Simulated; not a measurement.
# Electron bands of GeSb₂Te₄

GeSb₂Te₄ in the trigonal space group R3̄m; a = 4.319 Å and c = 39.684 Å. The bands below were computed with PBEsol (a plane-wave cutoff of 420 eV and 10 × 10 × 10 k-points). Dots are the computed points. Zero is the Fermi level.

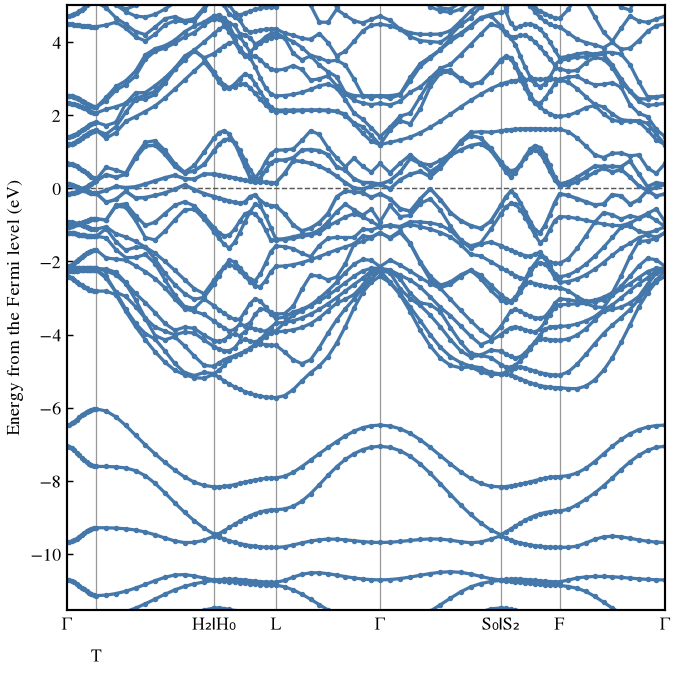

Three bands cross the Fermi level on these lines, so there is no gap. The lowest of them runs from −1.22 eV between F and S₂ (about 33 % of the way from F) to 0.09 eV between H₂ and T (about 25 % of the way from H₂). Another, higher up, runs from −0.14 eV at T to 1.22 eV between S₀ and Γ (about 17 % of the way from S₀). The run leaves out spin–orbit coupling, which for Te and Sb splits and shifts bands noticeably.

The run (SCF, bands and DOS, PBEsol, GeSb2Te4, 7 atoms, k-mesh 10×10×10, cutoff 420 eV, dense mesh 16×16×16) took 2.5 min on 4 threads of Arm Neoverse V1, shared host.
